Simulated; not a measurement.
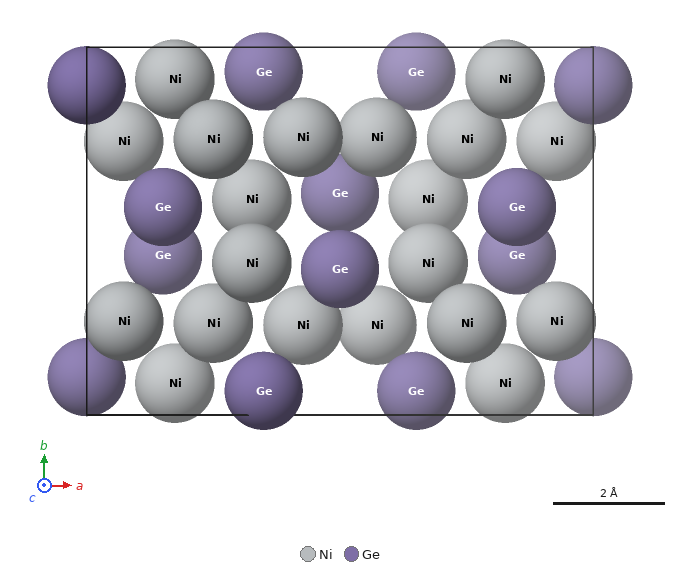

The input geometry (spheres-only view of the cell 2 times as large as that of the calculation, set on its symmetry axes, along the c axis). An atom can appear more than once, as a periodic image.

Geometry relaxation of Ni5Ge3 (part 1 of 2)

Ni5Ge3 (16 atoms in the cell), computed with DFT PBEsol, scalar-relativistic, plane waves, PAW, no spin polarisation.

The structure derives from a Materials Project entry. It belongs to a series of runs on one base structure; here: the database's cell, atoms relaxed.

The program's output
```
Warning: output.stress: scf.convergence.dr2_threshold = 1e-7 eV (the SCF's general default) is looser than the 1.6e-9 eV advised for a printed stress (1e-10 eV for each atom of the cell: 16). What an SCF threshold leaves in a stress goes as its square root, and in the free energy as the threshold itself, and one threshold admits the most on a small cell: of the crystals measured, under no hybrid functional and no lock of the moments, on runs that ended without the residual-converged pass, on stresses that held no estimate of that error, the worst erred by over 100 MPa in a component at 1e-7 eV an atom and by under 5 at 1e-10. Every solve of this run answers to scf.convergence.dr2_threshold, and the tensor of one is reported: a single SCF on the reported geometry and on this run's grids (its basis.xc_grid and basis.ecutrho_ratio typed), with scf.convergence.dr2_threshold at 1.6e-9 eV or tighter, prints it and tightens no other solve. Else set scf.convergence.dr2_threshold to 1.6e-9 eV or tighter. The threshold is an SCF's pass mark: one that does not reach it within its budget of iterations ends unconverged, or closes short of it on a stop that the run arms, and scf.convergence.dr2_threshold's page says what that costs each kind of run
Engine: dft, x86_64-unknown-linux-gnu
Pseudopotentials: kind: paw
Pseudopotential: Ni, paw, valence charge 18, recommended cutoff 420 eV (normal), Ni.paw
Pseudopotential: Ge, paw, valence charge 14, recommended cutoff 420 eV (normal), Ge.paw
Functional definition: PBEsol
  exchange = pbesol_x
  correlation = pbesol_c
Crystal: 16 atoms, lattice volume = 193.542 Å³
Basis set: ecut = 420 eV, 3791 PW (Γ), exchange–correlation on 90×90×90 points (8 copies of the dense FFT grid, shifted against one another)
Bands: 159, of which v1, the nominal top of the filled ones, is band 132 counted from 1 (131 counted from 0)
Symmetry: 4 space group operations
Space group: C2/c (ITA 15), of the structure as read, at distance tolerance 5.8e-5 Å
k-points: 150 of 512
Non-local potential: Ni, projectors of the file, l = 0: 3, l = 1: 2, l = 2: 3, l = 3: 1
Non-local potential: Ge, projectors of the file, l = 0: 2, l = 1: 2, l = 2: 3, l = 3: 1
PAW form: soft (Blöchl's): semilocal exchange-correlation on the pseudo side does not see the compensation charge
PAW frozen core: Ni, regenerated for the run's functional, and the local potential with it (the file was generated under x = pbe(κ = 0.804, μ = 0.2195149727645171), c = pbe(β = 0.06672455060314922))
PAW frozen core: Ge, regenerated for the run's functional, and the local potential with it (the file was generated under x = pbe(κ = 0.804, μ = 0.2195149727645171), c = pbe(β = 0.06672455060314922))
PAW one-centre angular grid: Ni, 590 points (default); XC on 64 Gauss nodes
PAW one-centre angular grid: Ge, 590 points (default); XC on 64 Gauss nodes
Initial density: superposition of atomic densities (neutral atoms: chi_scale 0, normalization atom), corrected by the library's trained network
Initial wavefunctions: pseudopotential atomic-orbital guess
Functional: x = pbesol(κ = 0.804, μ = 0.12345679012345678), c = pbesol(β = 0.046)
SCF iter   1: F=—  HF=-83576.768694 eV  |F-HF|=—  |Δ(HF+E_count)|=         —  Δρ=1.98e-2  dr2=4.24e-1  ethr=1.77e-3  ⟨swp⟩=5.0  Hψ=71173  notcnv=0  defer=1626
preconditioner: auto → Kerker (q_TF=auto, 2.873 Å⁻¹)  [metal: Δε(μ)=0.005 eV  Ē_g=15.066 eV  σ=0.100 eV  W_gap=0.03  n_scr=64 (ndim 8)  ℏωp=36.2 eV  f_vac=0.004  D(μ)=9.71/eV (n_scr^D=88)]
SCF iter   2: F=—  HF=-83576.704594 eV  |F-HF|=—  |Δ(HF+E_count)|=   6.41e-2  Δρ=5.45e-3  dr2=3.69e-2  ethr=1.61e-4  ⟨swp⟩=3.0  Hψ=48205  notcnv=0  defer=2804
SCF iter   3: F=—  HF=-83576.699677 eV  |F-HF|=—  |Δ(HF+E_count)|=   4.92e-3  Δρ=1.55e-3  dr2=3.90e-3  ethr=1.40e-5  ⟨swp⟩=1.9  Hψ=22468  notcnv=0  defer=2804
SCF iter   4: F=—  HF=-83576.698883 eV  |F-HF|=—  |Δ(HF+E_count)|=   7.94e-4  Δρ=2.90e-4  dr2=2.22e-4  ethr=1.48e-6  ⟨swp⟩=2.0  Hψ=28862  notcnv=0  defer=2804
SCF iter   5: F=—  HF=-83576.698768 eV  |F-HF|=—  |Δ(HF+E_count)|=   1.14e-4  Δρ=1.94e-4  dr2=6.57e-5  ethr=8.40e-8  ⟨swp⟩=2.0  Hψ=34897  notcnv=0  defer=2804
SCF iter   6: F=—  HF=-83576.698755 eV  |F-HF|=—  |Δ(HF+E_count)|=   1.35e-5  Δρ=5.93e-5  dr2=1.15e-5  ethr=2.49e-8  ⟨swp⟩=2.0  Hψ=28183  notcnv=0  defer=2804
SCF iter   7: F=-83576.698751 eV  HF=-83576.698752 eV  |F-HF|=1.20e-6  |Δ(HF+E_count)|=   2.57e-6  Δρ=2.51e-5  dr2=1.81e-6  ethr=9.47e-10  ⟨swp⟩=9.0  Hψ=113946  notcnv=0
SCF 1 converged in 7 iterations: F = -83576.698751 eV  dr2 = 1.81e-6
  greatest PAW one-centre occupation: 1.001 electrons in one spin orbital (limit 2), on the Ni atom at site 9 (counted from 0), in its partial waves of l = 1
relax step   1: F+E_penalty+E_count = -83576.69875088 eV  Δ(F+E_penalty+E_count) = +0.000e0 eV  max|allowed force component| = 8.763e-2 eV/Å  Δτ_max = 0.0000 Å  (7 SCF iters, dr2 threshold 2.50e-6 eV, accepted)
Initial density: handed on by an earlier stage of this run
Initial wavefunctions: those handed on with the density
iter 1 solved again at ethr=1.68e-7 eV; its pass at ethr=3.10e-3 eV (dr2=4.43e-4 eV) is discarded
SCF iter   1: F=—  HF=-83576.701312 eV  |F-HF|=—  |Δ(HF+E_count)|=         —  Δρ=5.64e-4  dr2=4.10e-4  ethr=1.68e-7  ⟨swp⟩=2.0  Hψ=64801  notcnv=0  defer=2805
preconditioner: auto → Kerker (q_TF=auto, 2.873 Å⁻¹)  [metal: Δε(μ)=0.003 eV  Ē_g=15.107 eV  σ=0.100 eV  W_gap=0.02  n_scr=64 (ndim 8)  ℏωp=36.2 eV  f_vac=0.003  D(μ)=9.56/eV (n_scr^D=80)]
SCF iter   2: F=—  HF=-83576.701262 eV  |F-HF|=—  |Δ(HF+E_count)|=   5.07e-5  Δρ=3.01e-4  dr2=1.60e-4  ethr=1.55e-7  ⟨swp⟩=1.0  Hψ=21043  notcnv=0  defer=2805
SCF iter   3: F=—  HF=-83576.701227 eV  |F-HF|=—  |Δ(HF+E_count)|=   3.45e-5  Δρ=5.75e-5  dr2=1.41e-5  ethr=6.08e-8  ⟨swp⟩=2.0  Hψ=30017  notcnv=0  defer=2805
SCF iter   4: F=—  HF=-83576.701224 eV  |F-HF|=—  |Δ(HF+E_count)|=   2.79e-6  Δρ=2.86e-5  dr2=1.90e-6  ethr=5.33e-9  ⟨swp⟩=2.0  Hψ=30227  notcnv=0  defer=2805
iter 5 did not close the SCF: its close was put off for the readings that it lacked (scf_convergence_deferred on its scf_iter line)
SCF iter   5: F=-83576.701224 eV  HF=-83576.701224 eV  |F-HF|=2.83e-7  |Δ(HF+E_count)|=   3.81e-7  Δρ=9.34e-6  dr2=3.20e-7  ethr=7.20e-10  ⟨swp⟩=2.0  Hψ=34295  notcnv=0  defer=2805
SCF iter   6: F=-83576.701224 eV  HF=-83576.701224 eV  |F-HF|=5.26e-8  |Δ(HF+E_count)|=   4.69e-8  Δρ=5.27e-6  dr2=5.80e-8  ethr=1.21e-10  ⟨swp⟩=7.4  Hψ=90634  notcnv=0
SCF 2 converged in 6 iterations: F = -83576.701224 eV  dr2 = 5.80e-8
relax step   2: F+E_penalty+E_count = -83576.70122401 eV  Δ(F+E_penalty+E_count) = -2.473e-3 eV  max|allowed force component| = 5.383e-2 eV/Å  Δτ_max = 0.0050 Å  (6 SCF iters, dr2 threshold 4.80e-7 eV, accepted)
SCF iter   1: F=—  HF=-83576.703320 eV  |F-HF|=—  |Δ(HF+E_count)|=         —  Δρ=9.83e-4  dr2=1.47e-3  ethr=4.20e-6  ⟨swp⟩=2.0  Hψ=39194  notcnv=0  defer=2807
preconditioner: auto → Kerker (q_TF=auto, 2.873 Å⁻¹)  [metal: Δε(μ)=0.004 eV  Ē_g=15.103 eV  σ=0.100 eV  W_gap=0.02  n_scr=64 (ndim 8)  ℏωp=36.2 eV  f_vac=0.003  D(μ)=9.65/eV (n_scr^D=88)]
SCF iter   2: F=—  HF=-83576.703129 eV  |F-HF|=—  |Δ(HF+E_count)|=   1.91e-4  Δρ=5.20e-4  dr2=5.81e-4  ethr=5.58e-7  ⟨swp⟩=1.0  Hψ=27450  notcnv=0  defer=2807
SCF iter   3: F=—  HF=-83576.702994 eV  |F-HF|=—  |Δ(HF+E_count)|=   1.35e-4  Δρ=1.28e-4  dr2=6.23e-5  ethr=2.20e-7  ⟨swp⟩=2.0  Hψ=30043  notcnv=0  defer=2807
SCF iter   4: F=—  HF=-83576.702841 eV  |F-HF|=—  |Δ(HF+E_count)|=   1.54e-4  Δρ=5.63e-5  dr2=8.54e-6  ethr=2.36e-8  ⟨swp⟩=2.0  Hψ=29950  notcnv=0  defer=2807
SCF iter   5: F=—  HF=-83576.702839 eV  |F-HF|=—  |Δ(HF+E_count)|=   1.77e-6  Δρ=1.99e-5  dr2=1.26e-6  ethr=3.23e-9  ⟨swp⟩=2.0  Hψ=34242  notcnv=0  defer=2807
SCF iter   6: F=—  HF=-83576.702839 eV  |F-HF|=—  |Δ(HF+E_count)|=   1.65e-7  Δρ=1.01e-5  dr2=2.12e-7  ethr=4.77e-10  ⟨swp⟩=2.0  Hψ=34160  notcnv=0  defer=2807
SCF iter   7: F=-83576.702839 eV  HF=-83576.702839 eV  |F-HF|=4.37e-8  |Δ(HF+E_count)|=   5.22e-8  Δρ=3.68e-6  dr2=3.15e-8  ethr=6.86e-11  ⟨swp⟩=9.0  Hψ=95293  notcnv=0
SCF 3 converged in 7 iterations: F = -83576.702839 eV  dr2 = 3.15e-8
relax step   3: F+E_penalty+E_count = -83576.70283877 eV  Δ(F+E_penalty+E_count) = -1.615e-3 eV  max|allowed force component| = 6.961e-3 eV/Å  Δτ_max = 0.0087 Å  (7 SCF iters, dr2 threshold 1.81e-7 eV, accepted)
iter 1 solved again at ethr=1.19e-11 eV; its pass at ethr=3.10e-3 eV (dr2=3.15e-8 eV) is discarded
SCF iter   1: F=—  HF=-83576.702837 eV  |F-HF|=—  |Δ(HF+E_count)|=         —  Δρ=3.68e-6  dr2=3.14e-8  ethr=1.19e-11  ⟨swp⟩=1.0  Hψ=56100  notcnv=0
preconditioner: auto → Kerker (q_TF=auto, 2.873 Å⁻¹)  [metal: Δε(μ)=0.004 eV  Ē_g=15.102 eV  σ=0.100 eV  W_gap=0.02  n_scr=64 (ndim 8)  ℏωp=36.2 eV  f_vac=0.003  D(μ)=9.66/eV (n_scr^D=88)]
iter 2 did not close the SCF: its close was put off for the readings that it lacked (scf_convergence_deferred on its scf_iter line)
SCF iter   2: F=-83576.702839 eV  HF=-83576.702839 eV  |F-HF|=8.18e-9  |Δ(HF+E_count)|=   1.45e-6  Δρ=1.99e-6  dr2=1.66e-8  ethr=1.19e-11  ⟨swp⟩=2.0  Hψ=26429  notcnv=0
iter 3 did not close the SCF: its close was put off for the readings that it lacked (scf_convergence_deferred on its scf_iter line)
SCF iter   3: F=-83576.702839 eV  HF=-83576.702839 eV  |F-HF|=4.96e-9  |Δ(HF+E_count)|=   1.11e-9  Δρ=1.41e-6  dr2=9.47e-9  ethr=6.28e-12  ⟨swp⟩=1.0  Hψ=21043  notcnv=0
iter 4 did not close the SCF: its close was put off for the readings that it lacked (scf_convergence_deferred on its scf_iter line)
SCF iter   4: F=-83576.702839 eV  HF=-83576.702839 eV  |F-HF|=3.06e-10  |Δ(HF+E_count)|=   1.70e-9  Δρ=2.97e-7  dr2=3.69e-10  ethr=3.59e-12  ⟨swp⟩=2.0  Hψ=30323  notcnv=0
iter 5 did not close the SCF: its close was put off for the readings that it lacked (scf_convergence_deferred on its scf_iter line)
SCF iter   5: F=-83576.702839 eV  HF=-83576.702839 eV  |F-HF|=8.73e-11  |Δ(HF+E_count)|=  1.46e-11  Δρ=2.58e-7  dr2=1.26e-10  ethr=1.00e-12  ⟨swp⟩=1.0  Hψ=21043  notcnv=0
SCF iter   6: F=-83576.702839 eV  HF=-83576.702839 eV  |F-HF|=4.37e-11  |Δ(HF+E_count)|=    0.00e0  Δρ=5.40e-8  dr2=1.41e-11  ethr=1.00e-12  ⟨swp⟩=1.0  Hψ=45493  notcnv=0
SCF 4 converged in 6 iterations: F = -83576.702839 eV  dr2 = 1.41e-11
relax step   4: F+E_penalty+E_count = -83576.70283880 eV  Δ(F+E_penalty+E_count) = -2.612e-8 eV  max|allowed force component| = 6.954e-3 eV/Å  Δτ_max = 0.0000 Å  (6 SCF iters, accepted)
```

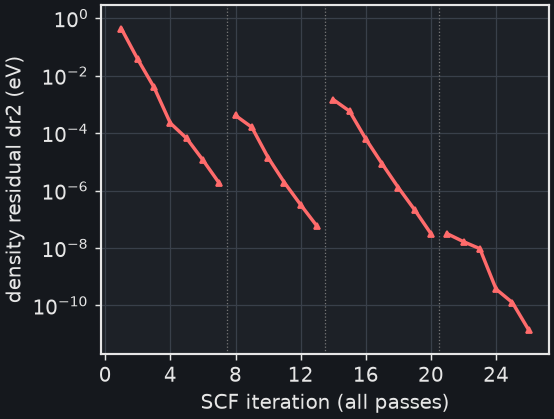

Convergence of the self-consistent field: density residual dr2 against the SCF iteration. The dotted lines part the SCF passes of the relaxation: geometry steps, rejected trials and re-solves on a re-selected basis. The passes take 7, 6, 7 and 6 iterations.

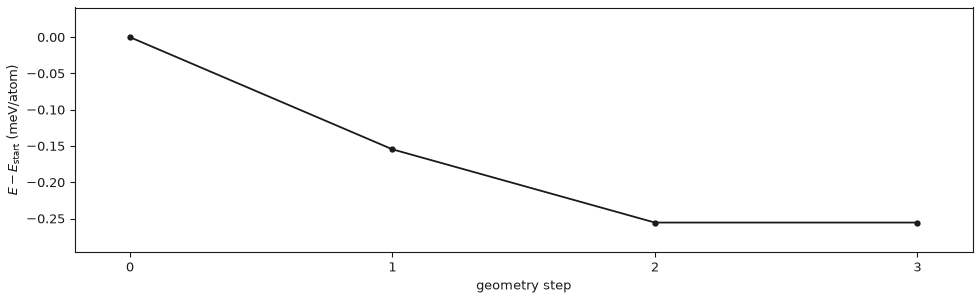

Progress of the relaxation, step by step (the first geometry is step 0 here and step 1 in the log). The largest moves, 0.014 Å, are those of Ge11 and Ge12. By element the largest moves are Ge 0.014 Å, Ni 0.012 Å. The cell doesn't change. Distances before and after: Ni1–Ni7 2.654 → 2.645 Å, Ni5–Ge14 2.761 → 2.769 Å, Ni10–Ge11 2.346 → 2.354 Å, Ni1–Ni10 2.636 → 2.629 Å. The space group stays C2/c (No. 15). After 3 geometry steps the energy has fallen by 0.3 meV per atom. The largest force component goes from 0.088 to 0.007 eV/Å. (Atoms are counted from 1 in the order of the input.)

```
SCF converged after 6 iterations
Free energy (F): -83576.702839 eV
Harris-Foulkes:  -83576.702839 eV  (|F-HF|=4.37e-11)
Internal energy: -83576.654558 eV  (E = F + TS)
E sigma→0 (E₀):  -83576.678699 eV
Entropy (-TS):   -0.048280 eV (-3.018 meV/atom)
Fermi energy:    17.092283 eV
--- Per-component energies (eV) ---
  E_band       = -3262.008317
  E_kinetic    = 3534.660874
  E_local      = -48851.522710  (includes V_loc(G=0)·N_el)
  E_nonlocal   = 8924.511042
  E_hartree    = 20905.944212
  E_xc         = -1305.425015
  E_vxc        = -1496.520055  (∫ρ·V_xc dr)
  E_paw        = -27863.081494  (= ΣΔE_a)
  E_vpaw       = -7185.032391  (= ΣTr[D̂ρ^β])
  E_aug_tail   = 0.006695  (compensation charges beyond the density's cutoff)
  E_ewald      = -38929.228667
  E_core_change = 7.480506  (= ΣΔE_core)
  E_smearing   = -0.048280  (= −TS)
  E_closure    = -0.000000  (closes the sum)
  Σ components = -83576.702839   (vs F -83576.702839, Δ=0.00e0)
--- Forces (eV/Å), atoms counted from 1 ---
  atom   1  Ni     0.00049852    -0.00307981     0.00295194
  atom   2  Ni    -0.00049852    -0.00307981    -0.00295194
  atom   3  Ni    -0.00049852     0.00307981    -0.00295194
  atom   4  Ni     0.00049852     0.00307981     0.00295194
  atom   5  Ni     0.00000000     0.00000000     0.00000000
  atom   6  Ni     0.00000000    -0.00000000     0.00000000
  atom   7  Ni    -0.00695367    -0.00030349     0.00231884
  atom   8  Ni     0.00695367    -0.00030349    -0.00231884
  atom   9  Ni     0.00695367     0.00030349    -0.00231884
  atom  10  Ni    -0.00695367     0.00030349     0.00231884
  atom  11  Ge     0.00000000    -0.00038803     0.00000000
  atom  12  Ge     0.00000000     0.00038803     0.00000000
  atom  13  Ge    -0.00230713    -0.00131470     0.00240319
  atom  14  Ge     0.00230713    -0.00131470    -0.00240319
  atom  15  Ge     0.00230713     0.00131470    -0.00240319
  atom  16  Ge    -0.00230713     0.00131470     0.00240319
  max |Σ_I F_I| component: 1.73e-18 eV/Å
--- Stress (GPa, compression-positive) ---
       -1.588516       0.000000       0.011363
        0.000000      -1.681371       0.000000
        0.011363       0.000000      -1.712974
  P = ⅓ Tr σ = -1.6610 GPa (-16.610 kbar)
--- Band table (eV; the first three rows and the last of 150) ---
  k-point 0: bands = ["-85.9779", "-85.9767", "-85.9767", "-85.9766", "-85.9190", "-85.9184", "-85.9139", "-85.9137", "-85.8176", "-85.8174", "-46.6306", "-46.6280", "-46.6246", "-46.6218", "-46.5762", "-46.5733", "-46.5682", "-46.5638", "-46.5570", "-46.5477", "-46.5127", "-46.5032", "-46.4756", "-46.4722", "-46.4715", "-46.4709", "-46.4667", "-46.4650", "-46.4585", "-46.4477", "-46.4426", "-46.4417", "-46.4368", "-46.4358", "-46.4236", "-46.4228", "-46.4138", "-46.4067", "-46.2437", "-46.2414",
      "-7.6707", "-7.6667", "-7.6666", "-7.6634", "-7.6610", "-7.6561", "-7.6529", "-7.6506", "-7.6458", "-7.6410", "-7.6377", "-7.6367", "-7.6281", "-7.6234", "-7.6216", "-7.6204", "-7.6192", "-7.6140", "-7.6114", "-7.6111", "-7.6084", "-7.6076", "-7.5975", "-7.5955", "-7.5937", "-7.5913", "-7.5854", "-7.5836", "-7.5740", "-7.5721", "4.1879", "7.6481", "7.6937", "7.7102", "7.7410", "8.5379", "10.8602", "10.8673", "10.9409", "11.1618",
      "11.1740", "11.3391", "11.4061", "12.3390", "12.5870", "12.6201", "12.6624", "13.3146", "13.3274", "13.4819", "13.7202", "13.8054", "13.8509", "13.9131", "13.9284", "14.0503", "14.0527", "14.0729", "14.3857", "14.3977", "14.4034", "14.4112", "14.5763", "14.6222", "14.6250", "14.7226", "14.9528", "15.0253", "15.0657", "15.4193", "15.4198", "15.4526", "15.4682", "15.4701", "15.5147", "15.5545", "15.5631", "15.6841", "15.6954", "15.7316",
      "15.7550", "15.8503", "15.8757", "15.9186", "15.9272", "15.9486", "16.0027", "16.0080", "16.2330", "16.4707", "16.8224", "16.8415", "16.9506", "16.9859", "17.2057", "19.6996", "19.9094", "19.9544", "20.1242", "20.3085", "20.6592", "20.8209", "20.8223", "21.3535", "21.9965", "22.3110", "22.4738", "22.8105", "23.9462", "23.9463", "25.3707", "25.4493", "25.6373", "25.6484", "25.7183", "25.7680", "26.0020", "26.2435", "26.2996"]
```

The PBEsol relaxation behind this (16 atoms in its input) needed 3.5 min of wall time on 4 threads of virtual AMD Turin (Zen 5), with a peak memory of 3.4 GiB. The command was `dft run input.yaml --threads 4 --pin off --max-ram 10240MiB --backend cpu --events-out ev --progress --plain --runs-dir out`. The host was shared with other jobs. The program was a development build.
